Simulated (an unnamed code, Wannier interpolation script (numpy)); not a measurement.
# PbS: Hall response under strain, part 2 of 2

Aim: follow the Hall conductivities of PbS as the cell is strained.

unnamed code; LDA, plane waves, spinors with spin–orbit coupling; Wannier interpolation.

So far, spin Hall conductivity: step 4 (Berry-phase sums) 196; step 7 (sums over the zone) 226.

## (8) SCF on spinors, the unnamed code

Level of this step: LDA plane-wave DFT on spinors with spin-orbit coupling, PAW potentials (unnamed code).

The cell is changed (volume strain +0.060, counted from the unstrained cell), and the chain is run anew.

The cell differs from the one that the last finished run ended in (a 4.406 → 4.310 Å, b 4.406 → 4.310 Å, c 4.406 → 4.310 Å, α 55.0 → 60.0°, β 55.0 → 60.0°, γ 55.0 → 60.0°).

input.yaml reads:

```yaml
crystal:
  lattice:
    - [2.15409696, 1.24366846, 3.51961807]
    - [-2.15409696, 1.24366846, 3.51961807]
    - [0.0, -2.48733692, 3.51961807]
  atoms:
    - { symbol: Pb, position: [0.98056578, 0.98056578, 0.98056578] }
    - { symbol: S, position: [0.47503555, 0.47503555, 0.47503555] }
kpoints:
  mp_grid: { grid: [6, 6, 6] }
  band_path:
    path:
      - [0.0, 0.0, 0.0]
      - [-0.5, -0.5, -0.5]
      - [-0.4999999999, -0.2499056763, -0.7500943237]
      - [-0.2499056762, 0.2499056763, -0.5000000001]
      - [1.0e-10, 0.0, -0.5]
      - [0.0, 0.0, 0.0]
    npoints: 15
scf:
  occupations: { method: fermi_dirac, width: 0.05 }
  n_extra_bands: 8
  max_iter: 120
hamiltonian:
  xc: lda
magnetization:
  noncollinear: true
  spin_orbit: true
output:
  write_bands: true
  eigenvalues: true
checkpoint:
  write: ck
```

Command:

```bash
dft run input.yaml --threads 2 --pin off --max-ram 5120MiB --backend cpu --events-out ev --progress --plain --runs-dir out
```

Numbers of over 12 decimals in the logs are rounded to 6 here.

The log of the run:

```text
[...]
Crystal: 2 atoms, lattice volume = 56.574 Å³
Basis set: ecut = 420 eV, 1067 PW (Γ)
Bands: 28, of which v1, the nominal top of the filled ones, is band 20 counted from 1 (19 counted from 0)
Symmetry: 6 space group operations + 6 with time reversal
[...]
k-points: 32 of 216 (time reversal used)
Projection manifold: j_resolved (fully-relativistic pseudo-atomic orbitals)
[...]
k-point 0: bands = [... 16 lower, 5.1465, 5.1465, 5.1489, 5.1489, 10.0149, 10.0149, 12.4252, 12.4252, ... 4 higher]
  k-point 1: bands = [... 16 lower, 5.1968, 5.1969, 5.4538, 5.4806, 9.1326, 9.1845, 10.7683, 10.8596, ... 4 higher]
  k-point 2: bands = [... 16 lower, 5.3247, 5.3247, 6.0943, 6.1465, 7.7859, 7.7927, 9.1527, 9.1990, ... 4 higher]
  k-point 31: bands = [... 16 lower, 5.4132, 5.4132, 6.6931, 6.6931, 6.9149, 6.9149, 8.5193, 8.5193, ... 4 higher]
[key lines of the parts left out:]
SCF converged after 7 iterations
Magnetization: |M| = 0.0000 μB,  M = (+0.0000, +0.0000, +0.0000) μB
Free energy (F): -12509.477258 eV
Fermi energy:    6.806650 eV
```

Run time: 12 s. Hardware: 2 threads of Arm Neoverse V1, shared host; peak memory 0.47 GiB.

This step gave:

| Property | Result |
| --- | --- |
| Fermi energy | 6.807 eV |
| gap, the smaller of mesh and path | 0.106 eV |

The run, held to time reversal, converged; its Fermi energy lies at 6.81 eV on this program's zero.

## (9) Wannier functions

The Wannier step is made anew for this run.

Trial orbitals: Pb 6s, Pb 6p, S 3s and S 3p (16 spinor functions). The windows are counted from the Fermi energy of the run before: outer to 10.6 eV above it, frozen to 2.3 eV.

input.yaml, the sections that differ from step 8:

```yaml
kpoints:
  mp_grid: { grid: [6, 6, 6] }
checkpoint:
  read: ck
output:
  wannier:
    kmesh: [4, 4, 4]
    projections:
      - { species: Pb, l: s, shell: 6 }
      - { species: Pb, l: p, shell: 6 }
      - { species: S, l: s, shell: 3 }
      - { species: S, l: p, shell: 3 }
    seedname: w
    disentanglement: { window: [-6.19, 17.44], frozen_window: [-6.19, 9.09] }
# crystal, scf, hamiltonian, magnetization: as in step 8
```

The log of the run:

```text
[...]
Crystal: 2 atoms, lattice volume = 56.574 Å³
Basis set: ecut = 420 eV, 1067 PW (Γ)
Bands: 28, of which v1, the nominal top of the filled ones, is band 20 counted from 1 (19 counted from 0)
Symmetry: 6 space group operations + 6 with time reversal
[...]
k-points: 32 of 216 (time reversal used)
Projection manifold: j_resolved (fully-relativistic pseudo-atomic orbitals)
[...]
k-point 0: bands = [... 16 lower, 5.1465, 5.1465, 5.1490, 5.1490, 10.0149, 10.0149, 12.4252, 12.4252, ... 4 higher]
  k-point 1: bands = [... 16 lower, 5.1968, 5.1969, 5.4538, 5.4807, 9.1326, 9.1845, 10.7683, 10.8596, ... 4 higher]
  k-point 2: bands = [... 16 lower, 5.3247, 5.3247, 6.0943, 6.1465, 7.7859, 7.7927, 9.1527, 9.1990, ... 4 higher]
  k-point 31: bands = [... 16 lower, 5.4133, 5.4133, 6.6931, 6.6931, 6.9150, 6.9150, 8.5193, 8.5193, ... 4 higher]
[key lines of the parts left out:]
SCF converged after 3 iterations
Magnetization: |M| = 0.0000 μB,  M = (+0.0000, +0.0000, +0.0000) μB
Free energy (F): -12509.477258 eV
Fermi energy:    6.806652 eV
```

Wall time 12 s (2 threads); peak memory 0.45 GiB; 23 s of CPU time.

The run warns that some states missed the solver's threshold; the test on the path below shows whether that reached the model.

The run wrote the overlaps, projections and energies for the next step.

## (10) Sums over the zone

The script again builds its own model from the overlaps and sums it.

berry.in reads:

```
seed = w
model = projections
fermi_energy = 6.80705
temperature = 300
threads = 2
meshes = 28 28 28  60 60 60  88 88 88
reduce_mesh = true
outer_window = -6.19 15.95
frozen_window = -6.19 9.34
subspace_iterations = 15
spread_steps = 150
start = atomic
broadening = 0.1
plane = -0.5 -0.0 -0.5  1 0 0  0 0 1
plane_points = 61
bands_file = bands.tsv
path = 0 0 0  -0.5 -0.5 -0.5  -0.5 -0.24990568 -0.75009432  -0.24990568 0.24990568 -0.5  1e-10 -0 -0.5  0 0 0
check_window = 1.55
```

Command:

```bash
python berry.py berry.in
```

The log of the run:

```text
Wannier interpolation of Berry-phase quantities

 bands 40, functions 16, k-points 64 (4 4 4), neighbours 8
 states in the outer window: 18 to 26; frozen: 10 to 14
 subspace: Omega_I = 21.9119 A^2 after 11 iterations; least singular value of the projections 5.73e-01; spread descent 150 steps; share on the trial orbitals 0.9989
 total spread 27.1736 A^2
   n      centre (A)                     spread (A^2)
   1    0.1582    0.0408   10.9878     2.1508
   2   -0.1987    0.0482   10.9685     2.1707
   3    0.2567    0.4844   10.0219     2.2006
   4   -0.2390    0.4695   10.0253     2.2546
   5   -0.6037    0.0549   10.3035     2.2840
   6    0.6474    0.0370   10.3165     2.1734
[...]
sums are averaged over 12 operations of the point group (6 with time reversal)

 bands on the path within 1.55 eV of the Fermi level: miss against the run's own, r.m.s. 27.6 meV, largest 99 meV (512 levels)
 model ready after 3 s

 anomalous Hall conductivity at the Fermi level (S/cm)
   mesh            T = 0: yz          zx          xy    |  T: yz          zx          xy       seconds   points summed
   28   28   28          0.0         0.0         0.0  |         0.0         0.0         0.0       7.1     21952
   60   60   60          0.0         0.0         0.0  |         0.0         0.0         0.0       7.0     22016
   88   88   88          0.0         0.0         0.0  |         0.0         0.0         0.0      20.5     65536
 mesh 28 28 28: spin Hall z:xy x:yz y:zx      27.9      27.2      32.0; orbital     166.9     163.9     155.9; Nernst   0.000   0.000   0.000
 mesh 60 60 60: spin Hall z:xy x:yz y:zx      32.8      28.6      35.3; orbital     162.5     164.9     153.4; Nernst   0.000   0.000   0.000
 mesh 88 88 88: spin Hall z:xy x:yz y:zx      31.6      27.6      34.0; orbital     163.3     165.6     153.9; Nernst   0.000   0.000   0.000
 largest part removed by the averaging on the shifted mesh 28 28 28 (noise of model and mesh): ahc 7, shc 3, ohc 3

 at the Fermi level, T = 300 K: states below 10.000, density of states 0.003 /eV a cell
[...]
plasma energies xx yy zz (eV):    0.130    0.130    0.139
[...]
spin Hall conductivity ((hbar/e) S/cm); rows current, columns field
   x         1.3        0.0        0.0
             0.0       -1.3       27.6
             0.0      -34.0        0.0
   y         0.0       -1.3      -27.6
            -1.3        0.0        0.0
            34.0        0.0        0.0
   z         0.0       31.6        0.0
           -31.6        0.0        0.0
             0.0        0.0        0.0
 orbital (atom-centred) Hall conductivity ((hbar/e) S/cm); rows current, columns field
   x         2.4        0.0        0.0
             0.0       -2.4      165.6
             0.0     -153.9        0.0
   y         0.0       -2.4     -165.6
            -2.4        0.0        0.0
           153.9        0.0        0.0
   z         0.0      163.3        0.0
          -163.3        0.0        0.0
             0.0        0.0        0.0
 Berry curvature dipole D_ab:   0.0000   0.0001   0.0000  -0.0001   0.0000   0.0000   0.0000   0.0000   0.0000

[...]
curvature map on 61 x 61 points: largest |Omega| x y z (A^2)      359.0      303.9      384.9

 done after 39 s
```

Elapsed: 39 s, on 2 threads; peak memory 0.12 GiB.

The model follows the run's bands within 1.55 eV of the Fermi energy to 28 meV r.m.s. and 99 meV at worst, inside the 50 and 400 meV that were set as limits.

On the meshes from coarse to fine the spin Hall component z:xy at 300 K reads 28, 33 and 32 (hbar/e) S/cm. The last step changes it by about 4 %.

## (11) Side by side

```csv
run,spin Hall conductivity ((hbar/e) S/cm),"miss along the path near the Fermi energy, r.m.s. (eV)",core-minutes
unstrained,196,0.0329,2.2
axial strain +0.080,226,0.0308,2.1
volume strain +0.060,32,0.0276,2.1
```

The runs together, line z:xy. The spin Hall conductivity, z:xy by shift of the Fermi energy, zero at the neutral filling; values in (hbar/e) S/cm:

```csv
shift of the Fermi energy (eV),unstrained,axial strain +0.080,volume strain +0.060
-1.4,37.3,365,52.4
-1.2,48.7,186,83.8
-1.0,128,187,112
-0.8,315,280,257
-0.6,328,312,277
-0.4,226,284,188
-0.2,151,290,103
0.0,196,226,31.6
0.2,154,179,94.8
0.4,150,138,117
0.6,136,157,107
0.8,136,146,91.2
1.0,165,121,114
1.2,127,95.4,121
1.4,98.1,68.1,139
```

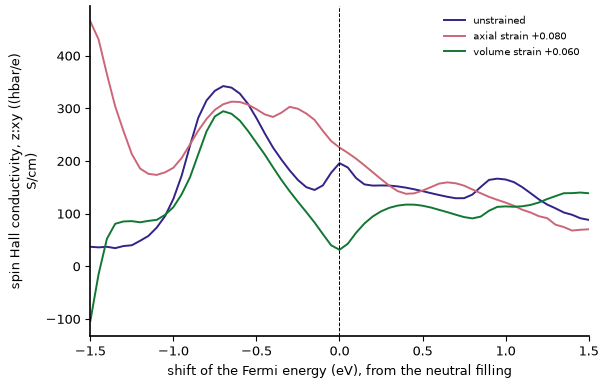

Spin Hall conductivity, z:xy against shift of the Fermi energy.

The three components z:xy, x:yz and y:zx, in (ħ/e) S/cm:

```csv
run,z:xy,x:yz,y:zx
unstrained,196,207,209
axial strain +0.080,226,126,124
volume strain +0.060,32,28,34
```

## (12) Summary of results

| Property | Result |
| --- | --- |
| spin Hall conductivity z:xy, unstrained | 196 (hbar/e) S/cm |
| spin Hall conductivity z:xy, axial strain +0.080 | 226 (hbar/e) S/cm |
| spin Hall conductivity z:xy, volume strain +0.060 | 32 (hbar/e) S/cm |

What this shows: The component that moves most, z:xy, spans 32 to 226 (ħ/e) S/cm over the 3 runs whose values stand. Atoms moved with the cell and were not relaxed. Axial strain changes the main axis by the stated share at fixed volume. Only the intrinsic part is computed; wherever there are carriers, scattering adds side-jump and skew parts of either sign. The cell comes from a database of computed structures and need not be a phase that has been made.

[Logs and program files are shortened in this print: banners, set-up blocks, solver, clock and traceback lines can be left out without a mark of their own.]

[Logs are printed without paths, hosts, clocks, repeated set-up lines and the standing remarks that a program may print on its own settings, such as how far it seeks lower states.]

[Hosts, paths, dates, database ids (printed as entryN), source tags and the programs' standing remarks are cut or masked in the printed files.]

[Where a cell is said to come from a database of computed structures, the database is the Materials Project.]

[Lattice constants of own cells that a recipe calls measured were typed without a cited source.]
